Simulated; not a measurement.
A calculation gave this result for the phonon branches.

Method: DFT LDA, scalar-relativistic, plane waves, PAW; PAW set soft_1. The program's warnings: phonon interpolation lacks quadrupole term. The conductivities include the coherence part between close branches; the shares for grains, isotopes, branches and paths are of the relaxation-time populations alone. Cubic couplings among atoms farther apart than the pair cutoff are dropped.

The database entry behind the starting cell differs from later determinations by our own check (about 0.1 % short), so it need not match the best structure at ambient conditions.

LO-TO term included. The phonon branches at the labelled points (cm⁻¹):

```
    point  branch 1  branch 2  branch 3  branch 4  branch 33  branch 34  branch 35  branch 36
        Γ         0         0         0       130        981        997       1032       1034
        X       116       116       144       144       1010       1010       1012       1012
        M        80        80       142       142        950        950       1073       1073
        Γ         0         0         0       130        981        997       1032       1034
        Z        82        82       136       153        948        952       1059       1087
        P       134       134       157       157        961        961       1046       1046
        N        93       134       144       145        960        972       1005       1101
       Z1        82        82       136       153        948        952       1059       1087
        M        80        80       142       142        950        950       1073       1073
jump to X       116       116       144       144       1010       1010       1012       1012
        P       134       134       157       157        961        961       1046       1046
```

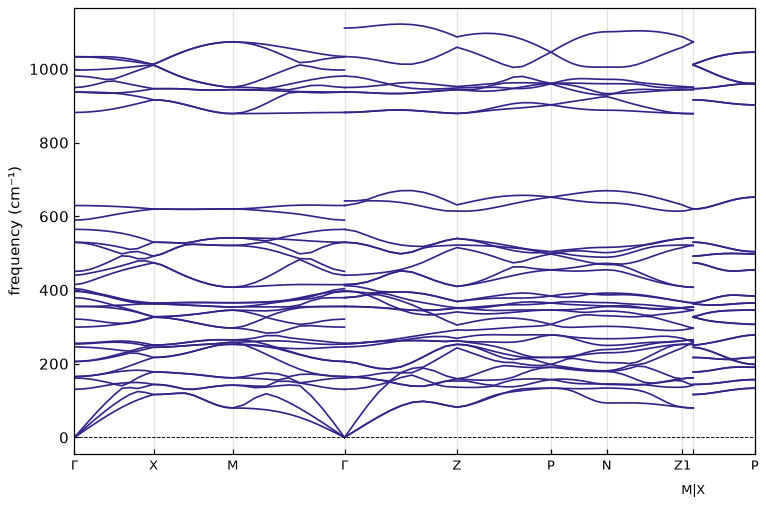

Phonon branches along the path.

**Question.** Which of these systems is it?
A. HfSiO4 (Hafnon), space group I4_1/amd
B. ZnS, space group F-43m
C. CaF2 (Fluorite), space group Fm-3m

There are 36 branches, so the cell holds 12 atoms; the cells of B and C hold 2 and 3. So it is A, HfSiO4 (Hafnon), space group I4_1/amd. On this path the spectrum ends at 1122 cm⁻¹ (between Γ and Z). No branch goes imaginary on this path. For the others the highest frequency on the path is 351 cm⁻¹ (B) and 487 cm⁻¹ (C), against 1122 cm⁻¹ here.

Wall times in the study that this comes from, which may hold more runs than are used here (LDA, cutoff 420 eV), all on 1 × NVIDIA GB200 (shared by up to 2 runs) with 18 threads of Arm Neoverse V2, shared host:

| run | formula | atoms | k-mesh | q-mesh | supercell | third-order supercell | dense mesh | runs | wall time |
| --- | --- | --- | --- | --- | --- | --- | --- | --- | --- |
| SCF | CaF2 | 3 | 6×6×6 | – | – | – | – | 1 | 1.1 s |
| cell relaxation | CaF2 | 3 | 8×8×8 | – | – | – | – | 2 | 1.9 to 5.1 s each |
| finite-displacement phonons and thermal conductivity | CaF2 | 3 in the unit cell | 8×8×8 | 8×8×8 | – | 4×4×4 | 21×21×21 | 1 | 12 min |
| SCF | ZnS | 2 | 6×6×6 | – | – | – | – | 1 | 0.83 s |
| cell relaxation | ZnS | 2 | 10×10×10 | – | – | – | – | 1 | 2.6 s |
| cell relaxation | ZnS | 2 | 12×12×12 | – | – | – | – | 1 | 1.9 s |
| finite-displacement phonons and thermal conductivity | ZnS | 2 in the unit cell | 8×8×8 | 8×8×8 | – | 4×4×4 | 21×21×21 | 1 | 7.7 min |
| SCF | HfSiO4 | 12 | 4×4×4 | – | – | – | – | 1 | 1.1 s |
| cell relaxation | HfSiO4 | 12 | 6×6×6 | – | – | – | – | 2 | 2.4 to 8.4 s each |
| finite-displacement phonons and thermal conductivity | HfSiO4 | 12 in the unit cell | 6×6×6 | – | 2×2×2 | 2×2×2 | 11×11×11 | 1 | 35 min |

[Logs are printed without paths, hosts, clocks, repeated set-up lines and the standing remarks that a program may print on its own settings, such as how far it seeks lower states.]

[Hosts, paths, dates, database ids (printed as entryN), source tags and the programs' standing remarks are cut or masked in the printed files.]

[A step with changed settings may run another functional than the one named; its input shows which.]
